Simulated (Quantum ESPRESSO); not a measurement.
# Zone-centre vibrations of Li₂O

Li₂O, cubic, space group Fm3̄m (No. 225), a = 4.522 Å. The modes were computed with PBE+D3(BJ) in Quantum ESPRESSO (a plane-wave cutoff of 612 eV and 12 × 12 × 12 k-points), at the computed lattice constants. Each line is drawn with a width of 10 cm⁻¹, chosen for the plot; the lines are those of transverse modes, and the longitudinal ones of polar modes lie higher.

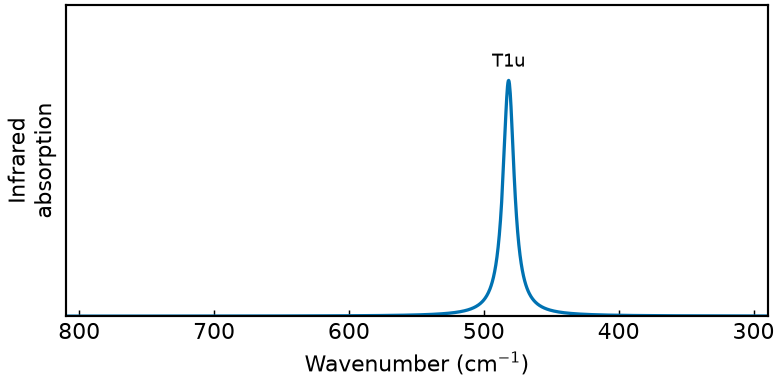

The primitive cell has three atoms, so there are 6 optical modes at the zone centre; they fall on two frequencies. Only the T1u mode at 481.6 cm⁻¹ shows in the infrared spectrum.

Wall times in the study that this comes from, which may hold more runs than are used here (PBE+D3(BJ), Li2O, 3 atoms, k-mesh 12×12×12, cutoff 45 Ry), on shared hosts:

| program | run | hardware | wall time |
| --- | --- | --- | --- |
| Quantum ESPRESSO's pw.x | SCF | 4 MPI ranks of Arm Neoverse V2 | 3.1 s |
| Quantum ESPRESSO's ph.x | phonons by linear response | 4 MPI ranks of Arm Neoverse V2 | 46 s |
| Quantum ESPRESSO's dynmat.x | zone-centre modes, IR and Raman | 1 thread of Arm Neoverse V2 | 0.47 s |

Each time is that of one step. Some steps read the files of earlier runs, which need not all be listed here.

[This study's Quantum ESPRESSO runs used version 7.5.]
